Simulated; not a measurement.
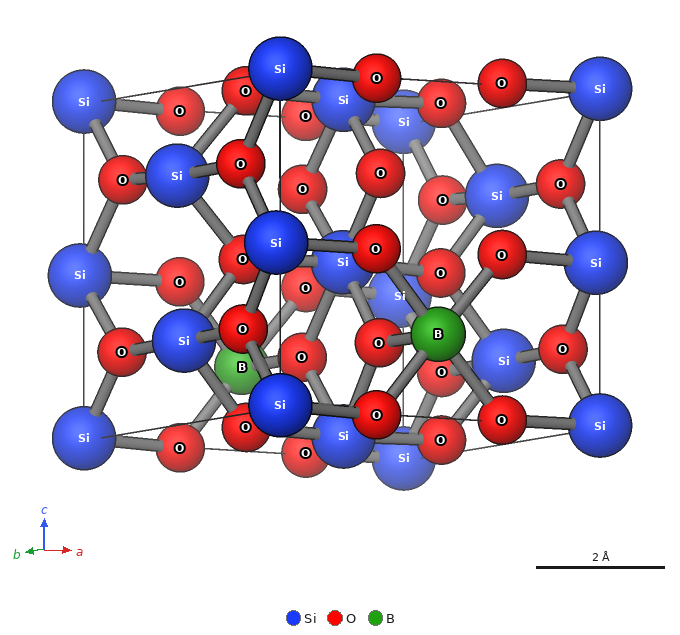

Figure 1. The starting structure (ball-and-stick view of the cell of the calculation, seen at an oblique angle). An atom can appear more than once, as a periodic image.

Si₆BO₁₆ (charge −1): geometry relaxation (part 1 of 4)

System: Si₆BO₁₆ (defect cell, 23 atoms in the cell, total charge −1).
Method: DFT PBEsol, scalar-relativistic, plane waves, PAW, PAW set soft_1, no spin polarisation.

The structure derives from an entry of the Crystallography Open Database. It belongs to a series of runs on one base structure; here: end point A relaxed.

**Input file**
```yaml
crystal:
  lattice:
    - [-4.1773, -4.1773, 0.0]
    - [4.1773, -4.1773, 0.0]
    - [0.0, 0.0, 5.3304]
  atoms:
    - { symbol: Si, position: [0.5097595, 0.5065933, -0.0045475] }
    - { symbol: Si, position: [0.0005152, 0.4898615, 0.2480944] }
    - { symbol: O, position: [0.2011986, 0.4991617, 0.0031072] }
    - { symbol: O, position: [0.0066023, 0.1977728, 0.2541213] }
    - { symbol: O, position: [0.8090952, 0.4953024, 0.0017062] }
    - { symbol: O, position: [-0.0012702, 0.8026792, 0.2441194] }
    - { symbol: Si, position: [0.4979819, 0.4905249, 0.5107166] }
    - { symbol: Si, position: [-0.006901, 0.512075, 0.7397245] }
    - { symbol: O, position: [0.1970286, 0.5077346, 0.5025594] }
    - { symbol: O, position: [0.0001082, 0.1998017, 0.7448365] }
    - { symbol: O, position: [0.8073889, 0.4960507, 0.4980047] }
    - { symbol: O, position: [-0.0013448, 0.7977853, 0.75551] }
    - { symbol: Si, position: [-0.0020678, -0.0052555, 0.0073056] }
    - { symbol: B, position: [0.4974393, 0.0041746, 0.2491456] }
    - { symbol: O, position: [0.6963411, 0.001492, 0.0058816] }
    - { symbol: O, position: [0.4974625, 0.6968857, 0.2483237] }
    - { symbol: O, position: [0.3052501, 0.00528, -0.0017007] }
    - { symbol: O, position: [0.500717, 0.3091699, 0.2540238] }
    - { symbol: Si, position: [-0.0057189, 0.0100629, 0.4919327] }
    - { symbol: O, position: [0.6960577, 0.0015835, 0.4976043] }
    - { symbol: O, position: [0.49858, 0.6969965, 0.747506] }
    - { symbol: O, position: [0.2981549, -0.0039536, 0.490051] }
    - { symbol: O, position: [0.5004561, 0.3029408, 0.7563801] }
total_charge: -1
basis:
  ecutwfc: 420.0
kpoints:
  mp_grid: { grid: [2, 2, 2] }
hamiltonian:
  xc: pbesol
  pseudopotentials: { kind: paw, paw: { folder: soft_1 } }
scf:
  occupations: { method: fermi_dirac, width: 0.02 }
  lower_state_search: "off"
relax:
  f_tol: 0.03
  max_steps: 60
  adjacent_minimum: "off"
output:
  write_density: true
  write_potential: true
  elf: true
  volumetric_format: npy
```

Hardware: 1 thread of Arm Neoverse V1, 24 GiB of memory available, shared host.

Launch command:
```bash
dft run input.yaml --threads 1 --pin off --max-ram 3072MiB --backend cpu --events-out ev --progress --plain --runs-dir out
```

**Log**
```
Warning: [file] the record states the generating functional pbe (its physics header spells it `PBE`), which answers neither for hamiltonian.xc's functional nor for the pbesol family's — results may be inconsistent (PPs are generated against a specific XC)
Warning: [file] the record states the generating functional pbe (its physics header spells it `PBE`), which answers neither for hamiltonian.xc's functional nor for the pbesol family's — results may be inconsistent (PPs are generated against a specific XC)
Warning: [file] the record states the generating functional pbe (its physics header spells it `PBE`), which answers neither for hamiltonian.xc's functional nor for the pbesol family's — results may be inconsistent (PPs are generated against a specific XC)
Engine: dft, aarch64-unknown-linux-gnu
Pseudopotentials: kind: paw
Pseudopotential: Si, paw, valence charge 4, recommended cutoff 420 eV (normal), [file]
Pseudopotential: O, paw, valence charge 6, recommended cutoff 420 eV (normal), [file]
Pseudopotential: B, paw, valence charge 3, recommended cutoff 420 eV (normal), [file]
Functional definition: PBEsol
  exchange = pbesol_x
  correlation = pbesol_c
Crystal: 23 atoms, lattice volume = 186.029 Å³
Basis set: ecut = 420 eV, 3653 PW (Γ), exchange–correlation on 80×80×72 points (8 copies of the dense FFT grid, shifted against one another)
Bands: 85, of which v1, the nominal top of the filled ones, is band 62 counted from 1 (61 counted from 0)
Symmetry: 1 space group operations
Space group: P1 (ITA 1), of the structure as read, at distance tolerance 5.7e-5 Å
k-points: 8
Non-local potential: Si, projectors of the file, l = 0: 2, l = 1: 2, l = 2: 1
Non-local potential: O, projectors of the file, l = 0: 2, l = 1: 2, l = 2: 1
Non-local potential: B, projectors of the file, l = 0: 2, l = 1: 2, l = 2: 1
PAW form: soft (Blöchl's): semilocal exchange-correlation on the pseudo side does not see the compensation charge
PAW frozen core: Si, regenerated for the run's functional, and the local potential with it (the file was generated under x = pbe(κ = 0.804, μ = 0.2195149727645171), c = pbe(β = 0.06672455060314922))
PAW frozen core: O, regenerated for the run's functional, and the local potential with it (the file was generated under x = pbe(κ = 0.804, μ = 0.2195149727645171), c = pbe(β = 0.06672455060314922))
PAW frozen core: B, regenerated for the run's functional, and the local potential with it (the file was generated under x = pbe(κ = 0.804, μ = 0.2195149727645171), c = pbe(β = 0.06672455060314922))
PAW one-centre angular grid: Si, 110 points (default); XC on 64 Gauss nodes
PAW one-centre angular grid: O, 110 points (default); XC on 64 Gauss nodes
PAW one-centre angular grid: B, 110 points (default); XC on 64 Gauss nodes
Initial density: superposition of atomic densities (chi_scale 0.1, normalization cell, long waves kept (reshape's long-wave potential 0.23 eV rms))
Initial wavefunctions: pseudopotential atomic-orbital guess
Functional: x = pbesol(κ = 0.804, μ = 0.12345679012345678), c = pbesol(β = 0.046)
SCF iter   1: F=—  HF=-12854.570329 eV  |F-HF|=—  |Δ(HF+E_count)|=         —  Δρ=1.16e-1  dr2=2.27e1  ethr=3.10e-3  ⟨swp⟩=6.8  Hψ=3203  notcnv=0  defer=62
preconditioner: auto → Kerker (q_TF=auto, 2.550 Å⁻¹)  [metal: Δε(μ)=0.019 eV  Ē_g=17.795 eV  σ=0.020 eV  W_gap=0.23  n_scr=48 (ndim 8)  ℏωp=30.3 eV  f_vac=0.000  D(μ)=18.89/eV (n_scr^D=254)]
SCF iter   2: F=—  HF=-12851.042853 eV  |F-HF|=—  |Δ(HF+E_count)|=    3.53e0  Δρ=5.26e-2  dr2=4.64e0  ethr=3.10e-3  ⟨swp⟩=2.6  Hψ=1318  notcnv=0  defer=117
SCF iter   3: F=—  HF=-12850.293134 eV  |F-HF|=—  |Δ(HF+E_count)|=   7.50e-1  Δρ=2.06e-2  dr2=5.26e-1  ethr=3.10e-3  ⟨swp⟩=2.4  Hψ=1004  notcnv=0  defer=117
SCF iter   4: F=—  HF=-12850.258727 eV  |F-HF|=—  |Δ(HF+E_count)|=   3.44e-2  Δρ=7.99e-3  dr2=8.73e-2  ethr=4.24e-4  ⟨swp⟩=2.0  Hψ=830  notcnv=0  defer=127
SCF iter   5: F=—  HF=-12850.255852 eV  |F-HF|=—  |Δ(HF+E_count)|=   2.88e-3  Δρ=2.52e-3  dr2=1.17e-2  ethr=7.04e-5  ⟨swp⟩=2.4  Hψ=602  notcnv=0  defer=127
SCF iter   6: F=—  HF=-12850.255107 eV  |F-HF|=—  |Δ(HF+E_count)|=   7.45e-4  Δρ=1.11e-3  dr2=3.01e-3  ethr=9.40e-6  ⟨swp⟩=1.0  Hψ=570  notcnv=0  defer=127
SCF iter   7: F=—  HF=-12850.254903 eV  |F-HF|=—  |Δ(HF+E_count)|=   2.04e-4  Δρ=6.48e-4  dr2=9.06e-4  ethr=2.43e-6  ⟨swp⟩=2.4  Hψ=905  notcnv=0  defer=127
SCF iter   8: F=—  HF=-12850.254815 eV  |F-HF|=—  |Δ(HF+E_count)|=   8.75e-5  Δρ=2.88e-4  dr2=1.39e-4  ethr=7.31e-7  ⟨swp⟩=1.1  Hψ=554  notcnv=0  defer=127
SCF iter   9: F=—  HF=-12850.254798 eV  |F-HF|=—  |Δ(HF+E_count)|=   1.80e-5  Δρ=1.23e-4  dr2=2.30e-5  ethr=1.12e-7  ⟨swp⟩=1.4  Hψ=609  notcnv=0  defer=127
SCF iter  10: F=-12850.254789 eV  HF=-12850.254796 eV  |F-HF|=6.21e-6  |Δ(HF+E_count)|=   2.01e-6  Δρ=7.83e-5  dr2=8.37e-6  ethr=1.81e-8  ⟨swp⟩=11.0  Hψ=4920  notcnv=0
SCF 1 converged in 10 iterations: F = -12850.254789 eV  dr2 = 8.37e-6
  greatest PAW one-centre occupation: 0.872 electrons in one spin orbital (limit 2), on the O atom at site 16 (counted from 0), in its partial waves of l = 0
relax step   1: F+E_penalty+E_count = -12850.25478930 eV  Δ(F+E_penalty+E_count) = +0.000e0 eV  max|allowed force component| = 2.214e0 eV/Å  Δτ_max = 0.0000 Å  (10 SCF iters, dr2 threshold 2.25e-5 eV, accepted)
Initial density: handed on by an earlier stage of this run
Initial wavefunctions: those handed on with the density
iter 1 solved again at ethr=1.76e-4 eV; its pass at ethr=3.10e-3 eV (dr2=2.19e-1 eV) is discarded
SCF iter   1: F=—  HF=-12851.116646 eV  |F-HF|=—  |Δ(HF+E_count)|=         —  Δρ=1.51e-2  dr2=2.22e-1  ethr=1.76e-4  ⟨swp⟩=1.4  Hψ=2232  notcnv=0  defer=118
preconditioner: auto → Kerker (q_TF=auto, 2.550 Å⁻¹)  [metal: Δε(μ)=0.029 eV  Ē_g=17.416 eV  σ=0.020 eV  W_gap=0.34  n_scr=48 (ndim 8)  ℏωp=30.3 eV  f_vac=0.001  D(μ)=19.42/eV (n_scr^D=254)]
SCF iter   2: F=—  HF=-12851.085235 eV  |F-HF|=—  |Δ(HF+E_count)|=   3.14e-2  Δρ=5.95e-3  dr2=4.87e-2  ethr=1.76e-4  ⟨swp⟩=1.9  Hψ=602  notcnv=0  defer=118
SCF iter   3: F=—  HF=-12851.077042 eV  |F-HF|=—  |Δ(HF+E_count)|=   8.19e-3  Δρ=1.68e-3  dr2=5.55e-3  ethr=3.92e-5  ⟨swp⟩=2.0  Hψ=629  notcnv=0  defer=118
SCF iter   4: F=—  HF=-12851.076064 eV  |F-HF|=—  |Δ(HF+E_count)|=   9.78e-4  Δρ=5.68e-4  dr2=9.20e-4  ethr=4.47e-6  ⟨swp⟩=2.6  Hψ=906  notcnv=0  defer=118
SCF iter   5: F=—  HF=-12851.075925 eV  |F-HF|=—  |Δ(HF+E_count)|=   1.39e-4  Δρ=3.41e-4  dr2=1.79e-4  ethr=7.42e-7  ⟨swp⟩=1.5  Hψ=611  notcnv=0  defer=118
SCF iter   6: F=—  HF=-12851.075901 eV  |F-HF|=—  |Δ(HF+E_count)|=   2.42e-5  Δρ=1.14e-4  dr2=4.06e-5  ethr=8.06e-8  ⟨swp⟩=10.9  Hψ=5398  notcnv=0
SCF iter   7: F=-12851.075889 eV  HF=-12851.075895 eV  |F-HF|=6.78e-6  |Δ(HF+E_count)|=   5.55e-6  Δρ=6.14e-5  dr2=8.54e-6  ethr=3.27e-8  ⟨swp⟩=10.9  Hψ=4918  notcnv=0
SCF 2 converged in 7 iterations: F = -12851.075889 eV  dr2 = 8.54e-6
  Residual-converged pass: ⟨swp⟩=1.0  Hψ=712  notcnv=0  max |occ|·‖R‖ = 7.0e-9 eV (tolerance 1.0e-8 eV)  dr2=8.54e-6  dr2_onsite=2.85e-7  max |Δocc| = 6.5e-11
  greatest PAW one-centre occupation: 0.870 electrons in one spin orbital (limit 2), on the O atom at site 20 (counted from 0), in its partial waves of l = 0
relax step   2: F+E_penalty+E_count = -12851.07588852 eV  Δ(F+E_penalty+E_count) = -8.211e-1 eV  max|allowed force component| = 1.709e0 eV/Å  Δτ_max = 0.0959 Å  (7 SCF iters, dr2 threshold 1.00e-4 eV, accepted)
[...]
preconditioner: auto → Resta (q_TF=auto, 2.550 Å⁻¹)  ε∞=3.9  [insulator: Δε(μ)=0.049 eV  Ē_g=17.717 eV  σ=0.020 eV  W_gap=0.53  n_scr=48 (ndim 8)  ℏωp=30.3 eV  f_vac=0.003  D(μ)=14.93/eV (n_scr^D=162)  ε∞_Penn≈3.9]
preconditioner: auto → Kerker (q_TF=auto, 2.550 Å⁻¹)  [metal: Δε(μ)=0.028 eV  Ē_g=17.670 eV  σ=0.020 eV  W_gap=0.33  n_scr=48 (ndim 8)  ℏωp=30.3 eV  f_vac=0.002  D(μ)=13.95/eV (n_scr^D=154)]
  greatest PAW one-centre occupation: 0.872 electrons in one spin orbital (limit 2), on the O atom at site 20 (counted from 0), in its partial waves of l = 0
relax step   3: F+E_penalty+E_count = -12851.63673544 eV  Δ(F+E_penalty+E_count) = -5.608e-1 eV  max|allowed force component| = 1.173e0 eV/Å  Δτ_max = 0.1296 Å  (7 SCF iters, dr2 threshold 1.00e-4 eV, accepted)
preconditioner: auto → Kerker (q_TF=auto, 2.550 Å⁻¹)  [metal: Δε(μ)=0.043 eV  Ē_g=17.616 eV  σ=0.020 eV  W_gap=0.48  n_scr=48 (ndim 8)  ℏωp=30.3 eV  f_vac=0.002  D(μ)=9.97/eV (n_scr^D=84)]
relax step   4: F+E_penalty+E_count = -12851.78290460 eV  Δ(F+E_penalty+E_count) = -1.462e-1 eV  max|allowed force component| = 3.704e-1 eV/Å  Δτ_max = 0.0547 Å  (6 SCF iters, dr2 threshold 1.00e-4 eV, accepted)
preconditioner: auto → Resta (q_TF=auto, 2.550 Å⁻¹)  ε∞=3.9  [insulator: Δε(μ)=0.054 eV  Ē_g=17.656 eV  σ=0.020 eV  W_gap=0.54  n_scr=48 (ndim 8)  ℏωp=30.3 eV  f_vac=0.002  D(μ)=15.56/eV (n_scr^D=186)  ε∞_Penn≈3.9]
relax step   5: F+E_penalty+E_count = -12851.79851713 eV  Δ(F+E_penalty+E_count) = -1.561e-2 eV  max|allowed force component| = 2.562e-1 eV/Å  Δτ_max = 0.0205 Å  (6 SCF iters, dr2 threshold 1.37e-5 eV, accepted)
preconditioner: auto → Kerker (q_TF=auto, 2.550 Å⁻¹)  [metal: Δε(μ)=0.033 eV  Ē_g=17.619 eV  σ=0.020 eV  W_gap=0.38  n_scr=48 (ndim 8)  ℏωp=30.3 eV  f_vac=0.002  D(μ)=12.25/eV (n_scr^D=136)]
relax step   6: F+E_penalty+E_count = -12851.80300303 eV  Δ(F+E_penalty+E_count) = -4.486e-3 eV  max|allowed force component| = 1.095e-1 eV/Å  Δτ_max = 0.0056 Å  (6 SCF iters, dr2 threshold 6.55e-6 eV, accepted)
preconditioner: auto → Resta (q_TF=auto, 2.550 Å⁻¹)  ε∞=4.0  [insulator: Δε(μ)=0.047 eV  Ē_g=17.620 eV  σ=0.020 eV  W_gap=0.53  n_scr=48 (ndim 8)  ℏωp=30.3 eV  f_vac=0.002  D(μ)=10.95/eV (n_scr^D=104)  ε∞_Penn≈4.0]
preconditioner: auto → Kerker (q_TF=auto, 2.550 Å⁻¹)  [metal: Δε(μ)=0.036 eV  Ē_g=17.619 eV  σ=0.020 eV  W_gap=0.39  n_scr=48 (ndim 8)  ℏωp=30.3 eV  f_vac=0.002  D(μ)=11.65/eV (n_scr^D=128)]
  greatest PAW one-centre occupation: 0.870 electrons in one spin orbital (limit 2), on the O atom at site 21 (counted from 0), in its partial waves of l = 0
relax step   7: F+E_penalty+E_count = -12851.80559610 eV  Δ(F+E_penalty+E_count) = -2.593e-3 eV  max|allowed force component| = 1.327e-1 eV/Å  Δτ_max = 0.0082 Å  (7 SCF iters, dr2 threshold 2.19e-6 eV, accepted)
preconditioner: auto → Kerker (q_TF=auto, 2.550 Å⁻¹)  [metal: Δε(μ)=0.040 eV  Ē_g=17.620 eV  σ=0.020 eV  W_gap=0.45  n_scr=48 (ndim 8)  ℏωp=30.3 eV  f_vac=0.002  D(μ)=10.46/eV (n_scr^D=92)]
preconditioner: auto → Resta (q_TF=auto, 2.550 Å⁻¹)  ε∞=4.0  [insulator: Δε(μ)=0.047 eV  Ē_g=17.619 eV  σ=0.020 eV  W_gap=0.52  n_scr=48 (ndim 8)  ℏωp=30.3 eV  f_vac=0.002  D(μ)=10.72/eV (n_scr^D=96)  ε∞_Penn≈4.0]
relax step   8: F+E_penalty+E_count = -12851.80891678 eV  Δ(F+E_penalty+E_count) = -3.321e-3 eV  max|allowed force component| = 2.452e-1 eV/Å  Δτ_max = 0.0176 Å  (6 SCF iters, dr2 threshold 3.22e-6 eV, accepted)
preconditioner: auto → Resta (q_TF=auto, 2.550 Å⁻¹)  ε∞=4.0  [insulator: Δε(μ)=0.054 eV  Ē_g=17.621 eV  σ=0.020 eV  W_gap=0.58  n_scr=48 (ndim 8)  ℏωp=30.3 eV  f_vac=0.002  D(μ)=9.73/eV (n_scr^D=84)  ε∞_Penn≈4.0]
  greatest PAW one-centre occupation: 0.870 electrons in one spin orbital (limit 2), on the O atom at site 16 (counted from 0), in its partial waves of l = 0
relax step   9: F+E_penalty+E_count = -12851.81618544 eV  Δ(F+E_penalty+E_count) = -7.269e-3 eV  max|allowed force component| = 3.904e-1 eV/Å  Δτ_max = 0.0208 Å  (6 SCF iters, dr2 threshold 6.01e-5 eV, accepted)
preconditioner: auto → Resta (q_TF=auto, 2.550 Å⁻¹)  ε∞=4.0  [insulator: Δε(μ)=0.064 eV  Ē_g=17.629 eV  σ=0.020 eV  W_gap=0.65  n_scr=48 (ndim 8)  ℏωp=30.3 eV  f_vac=0.002  D(μ)=8.08/eV (n_scr^D=80)  ε∞_Penn≈4.0]
  greatest PAW one-centre occupation: 0.871 electrons in one spin orbital (limit 2), on the O atom at site 16 (counted from 0), in its partial waves of l = 0
relax step  10: F+E_penalty+E_count = -12851.87545849 eV  Δ(F+E_penalty+E_count) = -5.927e-2 eV  max|allowed force component| = 8.016e-1 eV/Å  Δτ_max = 0.0658 Å  (6 SCF iters, dr2 threshold 1.00e-4 eV, accepted)
preconditioner: auto → Kerker (q_TF=auto, 2.550 Å⁻¹)  [metal: Δε(μ)=0.034 eV  Ē_g=17.678 eV  σ=0.020 eV  W_gap=0.38  n_scr=48 (ndim 8)  ℏωp=30.3 eV  f_vac=0.003  D(μ)=11.20/eV (n_scr^D=104)]
preconditioner: auto → Resta (q_TF=auto, 2.550 Å⁻¹)  ε∞=3.9  [insulator: Δε(μ)=0.054 eV  Ē_g=17.673 eV  σ=0.020 eV  W_gap=0.59  n_scr=48 (ndim 8)  ℏωp=30.3 eV  f_vac=0.002  D(μ)=9.52/eV (n_scr^D=84)  ε∞_Penn≈3.9]
  greatest PAW one-centre occupation: 0.873 electrons in one spin orbital (limit 2), on the O atom at site 16 (counted from 0), in its partial waves of l = 0
relax step  11: F+E_penalty+E_count = -12852.04636302 eV  Δ(F+E_penalty+E_count) = -1.709e-1 eV  max|allowed force component| = 7.983e-1 eV/Å  Δτ_max = 0.1370 Å  (7 SCF iters, dr2 threshold 1.00e-4 eV, accepted)
preconditioner: auto → Kerker (q_TF=auto, 2.550 Å⁻¹)  [metal: Δε(μ)=0.028 eV  Ē_g=17.728 eV  σ=0.020 eV  W_gap=0.33  n_scr=48 (ndim 8)  ℏωp=30.3 eV  f_vac=0.004  D(μ)=13.99/eV (n_scr^D=154)]
  greatest PAW one-centre occupation: 0.877 electrons in one spin orbital (limit 2), on the O atom at site 16 (counted from 0), in its partial waves of l = 0
relax step  12: F+E_penalty+E_count = -12852.07309895 eV  Δ(F+E_penalty+E_count) = -2.674e-2 eV  max|allowed force component| = 3.381e0 eV/Å  Δτ_max = 0.1963 Å  (9 SCF iters, dr2 threshold 1.00e-4 eV, accepted)
preconditioner: auto → Resta (q_TF=auto, 2.550 Å⁻¹)  ε∞=3.9  [insulator: Δε(μ)=0.073 eV  Ē_g=17.751 eV  σ=0.020 eV  W_gap=0.50  n_scr=48 (ndim 8)  ℏωp=30.3 eV  f_vac=0.005  D(μ)=9.38/eV (n_scr^D=84)  ε∞_Penn≈3.9]
preconditioner: auto → Kerker (q_TF=auto, 2.550 Å⁻¹)  [metal: Δε(μ)=0.025 eV  Ē_g=17.710 eV  σ=0.020 eV  W_gap=0.29  n_scr=48 (ndim 8)  ℏωp=30.3 eV  f_vac=0.005  D(μ)=8.55/eV (n_scr^D=80)]
  greatest PAW one-centre occupation: 0.878 electrons in one spin orbital (limit 2), on the O atom at site 16 (counted from 0), in its partial waves of l = 0
relax step  13: F+E_penalty+E_count = -12852.37584351 eV  Δ(F+E_penalty+E_count) = -3.027e-1 eV  max|allowed force component| = 1.942e0 eV/Å  Δτ_max = 0.0577 Å  (8 SCF iters, dr2 threshold 1.00e-4 eV, accepted)
preconditioner: auto → LDOS  [metal: Δε(μ)=0.016 eV  Ē_g=17.822 eV  σ=0.020 eV  W_gap=0.20  n_scr=48 (ndim 8)  ℏωp=30.3 eV  f_vac=0.010  D(μ)=14.13/eV (n_scr^D=162)  β→1.0]
preconditioner: auto → Resta (q_TF=auto, 2.550 Å⁻¹)  ε∞=3.9  [insulator: Δε(μ)=0.222 eV  Ē_g=17.747 eV  σ=0.020 eV  W_gap=0.99  n_scr=48 (ndim 8)  ℏωp=30.3 eV  f_vac=0.012  D(μ)=0.13/eV (n_scr^D=0)  ε∞_Penn≈3.9  β→0.5]
relax step  14: F+E_penalty+E_count = -12853.34034076 eV  Δ(F+E_penalty+E_count) = -9.645e-1 eV  max|allowed force component| = 1.242e0 eV/Å  Δτ_max = 0.1991 Å  (13 SCF iters, dr2 threshold 1.00e-4 eV, accepted)
preconditioner: auto → Resta (q_TF=auto, 2.550 Å⁻¹)  ε∞=3.8  [insulator: Δε(μ)=0.624 eV  Ē_g=18.191 eV  σ=0.020 eV  W_gap=1.00  n_scr=48 (ndim 8)  ℏωp=30.3 eV  f_vac=0.016  D(μ)=0.00/eV (n_scr^D=0)  ε∞_Penn≈3.8]
  Residual-converged pass: ⟨swp⟩=1.0  Hψ=712  notcnv=0  max |occ|·‖R‖ = 6.9e-9 eV (tolerance 1.0e-8 eV)  dr2=8.66e-6  dr2_onsite=6.07e-7  max |Δocc| = 1.8e-10
relax step  15: F+E_penalty+E_count = -12853.21699376 eV  Δ(F+E_penalty+E_count) = +1.233e-1 eV  max|allowed force component| = 7.355e0 eV/Å  Δτ_max = 0.1943 Å  (14 SCF iters, dr2 threshold 1.00e-4 eV, rejected (line search))
preconditioner: auto → Kerker (q_TF=auto, 2.550 Å⁻¹)  [metal: Δε(μ)=0.025 eV  Ē_g=17.799 eV  σ=0.020 eV  W_gap=0.30  n_scr=48 (ndim 8)  ℏωp=30.3 eV  f_vac=0.010  D(μ)=9.52/eV (n_scr^D=84)]
  greatest PAW one-centre occupation: 0.876 electrons in one spin orbital (limit 2), on the O atom at site 16 (counted from 0), in its partial waves of l = 0
relax step  16: F+E_penalty+E_count = -12853.67166779 eV  Δ(F+E_penalty+E_count) = -3.313e-1 eV  max|allowed force component| = 1.176e0 eV/Å  Δτ_max = 0.0971 Å  (15 SCF iters, accepted)
preconditioner: auto → LDOS  [metal: Δε(μ)=0.021 eV  Ē_g=17.921 eV  σ=0.020 eV  W_gap=0.26  n_scr=48 (ndim 8)  ℏωp=30.3 eV  f_vac=0.012  D(μ)=8.41/eV (n_scr^D=80)  β→1.0]
```

Time and hardware: the PBEsol relaxation behind this (23 atoms in its input) took 5.3 min of wall time on one thread of Arm Neoverse V1. The machine was shared, so the time is rough. The program was a development build.
